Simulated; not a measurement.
# C2H4O2: one molecule under many settings, part 2 of 2

Gaussian basis; the settings change from run to run. The steps go on from the part before.

### 7 wB97M-V/pcseg-2

This run has charge -1, multiplicity 2.

The input, in.yaml:

```yaml
crystal:
  periodic: [false, false, false]
  atoms:
    - {symbol: C, position_ang: [-0.012372, 0.897080, -0.368289]}
    - {symbol: O, position_ang: [-0.957454, 0.099382, 0.323726]}
    - {symbol: C, position_ang: [0.035275, -0.911534, 0.354024]}
    - {symbol: O, position_ang: [0.979491, -0.114747, -0.340217]}
    - {symbol: H, position_ang: [-0.332782, 1.155498, -1.386366]}
    - {symbol: H, position_ang: [0.278192, 1.797717, 0.188921]}
    - {symbol: H, position_ang: [-0.254545, -1.814049, -0.200408]}
    - {symbol: H, position_ang: [0.356293, -1.166648, 1.372809]}
basis:
  gaussian: {orbitals: pcseg-2}
total_charge: -1
magnetization: {spin_polarized: true, initial_magnetization: 1}
hamiltonian: {xc: {name: wB97M-V}}
```

The run is started by

```bash
dft run in.yaml --threads 2 --pin off --events-out ev --progress --plain --max-ram 4352MiB
```

Standard output:

```text
Functional definition: wB97M-V
  name "wB97M-V"
  cite "Mardirossian & Head-Gordon, J. Chem. Phys. 144, 214110 (2016) doi:10.1063/1.4952647"
  cite "Becke, J. Chem. Phys. 107, 8554 (1997) doi:10.1063/1.475007"
  cite "Vydrov & Van Voorhis, J. Chem. Phys. 133, 244103 (2010) doi:10.1063/1.3521275"
  # Of w^i u^j: cxij and so on, Table III.
  parameter omega = 0.3/bohr
  parameter cx = 0.15
  parameter cx01 = 1.007
  parameter cx10 = 0.259
  parameter css00 = 0.443
  parameter css04 = -1.437
  parameter css10 = -4.535
  parameter css20 = -3.390
  parameter css43 = 4.278
  parameter cos00 = 1.000
  parameter cos10 = 1.358
  parameter cos20 = 2.924
  parameter cos21 = -8.812
  parameter cos60 = -1.390
  parameter cos61 = 9.142
  parameter b = 6.0
  parameter c = 0.01
  gx(w, u) = 1 - cx + cx01*u + cx10*w
  gss(w, u) = css00 + css04*u^4 + css10*w + css20*w^2 + css43*w^4*u^3
  gos(w, u) = cos00 + cos10*w + (cos20 + cos21*u)*w^2 + (cos60 + cos61*u)*w^6
  exchange = spin_sum(e_x_unif_sr(omega)*gx(b97_w, b97_u_x)) + cx*exact_x_sr(omega) + exact_x_lr(omega)
  correlation = spin_sum(e_c_pw_mod_same_spin*gss(b97_w, b97_u_same))
      + integral(e_c_pw_mod_opposite_spin*gos(b97_w_opposite, b97_u_opposite)) + vv10(b, c)
836 factors; their error is unknown
222 factors; integrals over basis functions are off by at most 6.3e-6 eV
mean field evaluation 1: about -6228.1752 eV, gradient 1.8e1 eV
mean field evaluation 2: about -6229.0820 eV, gradient 1.1e1 eV
mean field evaluation 4: about -6229.5431 eV, gradient 1.1e0 eV
mean field evaluation 8: about -6229.5292 eV, gradient 4.2e-1 eV
mean field evaluation 16: about -6229.5297 eV, gradient 3.4e-5 eV
mean field evaluation 32: about -6229.4127 eV, gradient 2.6e0 eV
mean field -6229.52971063 eV, -228.9309943387 hartree, gradient 1.1e-5 eV, S^2 0.750546; 4 other end points of the search recorded, 0 dependent functions left out
reference -6229.52974864 eV, -228.9309957355 hartree; 17, 16 occupied and 159, 160 virtual orbitals, 836 factors
Total energy: -6229.52974864 eV, -228.9309957355 hartree
```

Run time: 58 s. Hardware: 2 threads of Arm Neoverse N1, shared host; peak memory 0.7 GiB.

⟨S²⟩ 0.751.

### 8 r2SCANh/def2-TZVP

Options: density fitting with cc-pVTZ-jkfit, D4 dispersion.

in.yaml, as its differences from that of step 7:

```diff
@@ -12,5 +12,3 @@
 basis:
-  gaussian: {orbitals: pcseg-2}
-total_charge: -1
-magnetization: {spin_polarized: true, initial_magnetization: 1}
-hamiltonian: {xc: {name: wB97M-V}}
+  gaussian: {orbitals: def2-TZVP, fitting: {mean_field: cc-pVTZ-jkfit}}
+hamiltonian: {xc: {name: r2SCANh}, dispersion: d4}
```

Same command.

Standard output:

```text
Functional definition: r2SCANh
  name "r2SCANh"
  cite "Bursch, Neugebauer, Ehlert & Grimme, J. Chem. Phys. 156, 134105 (2022) doi:10.1063/5.0086040"
  cite "Furness, Kaplan, Ning, Perdew & Sun, J. Phys. Chem. Lett. 11, 8208 (2020) doi:10.1021/acs.jpclett.0c02405"
  cite "Furness, Kaplan, Ning, Perdew & Sun, J. Phys. Chem. Lett. 11, 9248 (2020) doi:10.1021/acs.jpclett.0c03077"
  parent r2scan
  parameter a = 0.1
  parameter k0 = 0.174
  parameter k1 = 0.065
  parameter a1 = 4.9479
  exchange = (1 - a)*r2scan_x(k0 = k0, k1 = k1, a1 = a1) + a*exact_x
  correlation = r2scan_c
436 factors; integrals over basis functions are off by at most 6.7e-1 eV
mean field evaluation 1: about -6226.5176 eV, gradient 4.6e1 eV
mean field evaluation 2: about -6223.9902 eV, gradient 6.1e1 eV
mean field evaluation 4: about -6230.4126 eV, gradient 2.7e0 eV
mean field evaluation 8: about -6230.4307 eV, gradient 2.6e-2 eV
mean field -6230.43069391 eV, -228.9641048636 hartree, gradient 1.0e-5 eV, S^2 0.000000; 0 other end points of the search recorded, 0 dependent functions left out
reference -6230.43070279 eV, -228.9641051901 hartree; 16, 16 occupied and 132, 132 virtual orbitals, 436 factors
Total energy: -6230.45658411 eV, -228.9650563108 hartree
```

Wall time 4.4 s (2 threads of Arm Neoverse N1, shared host).

### 9 rPW86-PBE/def2-TZVP

Options: high accuracy.

in.yaml, as its differences from that of step 8:

```diff
@@ -12,3 +12,4 @@
 basis:
-  gaussian: {orbitals: def2-TZVP, fitting: {mean_field: cc-pVTZ-jkfit}}
-hamiltonian: {xc: {name: r2SCANh}, dispersion: d4}
+  gaussian: {orbitals: def2-TZVP}
+hamiltonian: {xc: {name: rPW86-PBE}}
+accuracy: high
```

Launched as before.

Standard output:

```text
Functional definition: rPW86-PBE
  name "rPW86-PBE"
  cite "Murray, Lee & Langreth, J. Chem. Theory Comput. 5, 2754 (2009) doi:10.1021/ct900365q"
  cite "Perdew, Burke & Ernzerhof, Phys. Rev. Lett. 77, 3865 (1996) doi:10.1103/PhysRevLett.77.3865"
  parent pbe
  exchange = rpw86_x
  correlation = pbe_c
2754 factors; integrals over basis functions are off by at most 3.9e-9 eV
mean field evaluation 1: about -6239.7728 eV, gradient 5.9e1 eV
mean field evaluation 2: about -6228.6448 eV, gradient 9.8e1 eV
mean field evaluation 4: about -6246.2479 eV, gradient 6.6e0 eV
mean field evaluation 8: about -6246.3232 eV, gradient 1.7e-2 eV
mean field evaluation 16: about -6246.3232 eV, gradient 3.4e-6 eV
mean field -6246.32315274 eV, -229.5481419532 hartree, gradient 1.7e-8 eV, S^2 0.000000; 0 other end points of the search recorded, 0 dependent functions left out
reference -6246.32316459 eV, -229.5481423887 hartree; 16, 16 occupied and 132, 132 virtual orbitals, 2754 factors
Total energy: -6246.32316459 eV, -229.5481423887 hartree
```

It took 18 s on 2 threads of Arm Neoverse N1, shared host; peak memory 0.59 GiB.

### 10 wB97X-V/def2-SVP

Set apart from the defaults: coordinates scaled by 0.92.

The input, in.yaml:

```yaml
crystal:
  periodic: [false, false, false]
  atoms:
    - {symbol: C, position_ang: [-0.011383, 0.825313, -0.338826]}
    - {symbol: O, position_ang: [-0.880858, 0.091431, 0.297828]}
    - {symbol: C, position_ang: [0.032453, -0.838611, 0.325702]}
    - {symbol: O, position_ang: [0.901132, -0.105567, -0.313000]}
    - {symbol: H, position_ang: [-0.306159, 1.063059, -1.275457]}
    - {symbol: H, position_ang: [0.255937, 1.653900, 0.173807]}
    - {symbol: H, position_ang: [-0.234181, -1.668925, -0.184375]}
    - {symbol: H, position_ang: [0.327790, -1.073316, 1.262984]}
basis:
  gaussian: {orbitals: def2-SVP}
hamiltonian: {xc: {name: wB97X-V}}
output: {forces: true}
```

Same command.

Standard output:

```text
Functional definition: wB97X-V
  name "wB97X-V"
  cite "Mardirossian & Head-Gordon, Phys. Chem. Chem. Phys. 16, 9904 (2014) doi:10.1039/C3CP54374A"
  cite "Becke, J. Chem. Phys. 107, 8554 (1997) doi:10.1063/1.475007"
  cite "Vydrov & Van Voorhis, J. Chem. Phys. 133, 244103 (2010) doi:10.1063/1.3521275"
  parameter omega = 0.3/bohr
  parameter cx = 0.167
  parameter cx1 = 0.603
  parameter cx2 = 1.194
  parameter css0 = 0.556
  parameter css1 = -0.257
  parameter cos0 = 1.219
  parameter cos1 = -1.850
  parameter b = 6.0
  parameter c = 0.01
  exchange = spin_sum(e_x_unif_sr(omega)*poly(b97_u_x, 1 - cx, cx1, cx2)) + cx*exact_x_sr(omega) + exact_x_lr(omega)
  correlation = spin_sum(e_c_pw_same_spin*poly(b97_u_same, css0, css1))
      + integral(e_c_pw_opposite_spin*poly(b97_u_opposite, cos0, cos1)) + vv10(b, c)
752 factors; integrals over basis functions are off by at most 1.5e-3 eV
184 factors; integrals over basis functions are off by at most 4.4e-6 eV
mean field evaluation 1: about -6220.6279 eV, gradient 3.5e1 eV
mean field evaluation 2: about -6221.5026 eV, gradient 2.9e1 eV
mean field evaluation 4: about -6222.8345 eV, gradient 4.8e-1 eV
mean field evaluation 8: about -6222.8370 eV, gradient 1.5e-2 eV
mean field -6222.83704476 eV, -228.6850434045 hartree, gradient 3.8e-5 eV, S^2 0.000000; 0 other end points of the search recorded, 0 dependent functions left out
the calculation of the forces begins
reference -6222.83704351 eV, -228.6850433586 hartree; 16, 16 occupied and 60, 60 virtual orbitals, 752 factors
Total energy: -6222.83704351 eV, -228.6850433586 hartree
Atom 0 at    -0.011383     0.825313    -0.338826 Å, force    -0.076892     2.943145    -1.173520 eV/Å
Atom 1 at    -0.880858     0.091431     0.297828 Å, force    -8.256187     0.908768     2.820141 eV/Å
Atom 2 at     0.032453    -0.838611     0.325702 Å, force     0.078155    -2.941812     1.176775 eV/Å
Atom 3 at     0.901132    -0.105567    -0.313000 Å, force     8.249399    -0.915932    -2.837631 eV/Å
Atom 4 at    -0.306159     1.063059    -1.275457 Å, force    -1.276806     1.412624    -4.180451 eV/Å
Atom 5 at     0.255937     1.653900     0.173807 Å, force     1.138326     3.951240     2.046548 eV/Å
Atom 6 at    -0.234181    -1.668925    -0.184375 Å, force    -1.135293    -3.958592    -2.035330 eV/Å
Atom 7 at     0.327790    -1.073316     1.262984 Å, force     1.279297    -1.399441     4.183468 eV/Å
Dipole moment:     0.000178     0.000188     0.000459 e Å
```

Wall time 6 s (2 threads of Arm Neoverse N1, shared host).

Largest force 8.772 eV/Å, dipole 0.00 D.

### 11 All runs side by side

```csv
level,charge,multiplicity,geometry,functions,energy (eV),time
revPBE/6-31G*,0,3,scaled,68,-6219.310,10 s
CAM-B3LYP/def2-TZVP,-1,2,relaxed,148,-6228.761,11 s
SVWN5/6-31G*,0,1,relaxed,68,-6182.639,0.85 s
wB97/def2-TZVP,0,1,relaxed,148,-6233.107,7 s
PBE-QIDH/6-31G,0,1,"relaxed, point charge",44,-6216.913,8.5 s
wB97M-V/pcseg-2,-1,2,relaxed,176,-6229.530,58 s
r2SCANh/def2-TZVP,0,1,relaxed,148,-6230.457,4.4 s
rPW86-PBE/def2-TZVP,0,1,relaxed,148,-6246.323,18 s
wB97X-V/def2-SVP,0,1,scaled,76,-6222.837,6 s
```

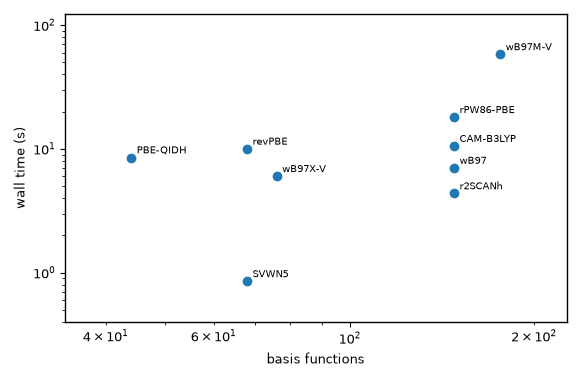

Wall time against the number of basis functions (shared host).

### 12 Outcome

This closing draws on all 2 parts.

| quantity | value |
| --- | --- |
| runs | 9 |
| quickest | SVWN5/6-31G*, 0.85 s |
| slowest | wB97M-V/pcseg-2, 58 s |
| spread of total energies, same state and geometry | 63.7 eV |

In words: Run time spans a factor of 68, from SVWN5/6-31G* to wB97M-V/pcseg-2. The jobs differ in tasks and options as well as level. Total energies at one charge and spin differ by 64 eV between levels, so only differences within one level mean anything. At the PBE0-D4/def2-TZVP geometry and in the same state, runs without warnings or point charges leave forces up to 0.80 eV/Å (SVWN5/6-31G*), against 8.8 eV/Å where the atoms were moved.
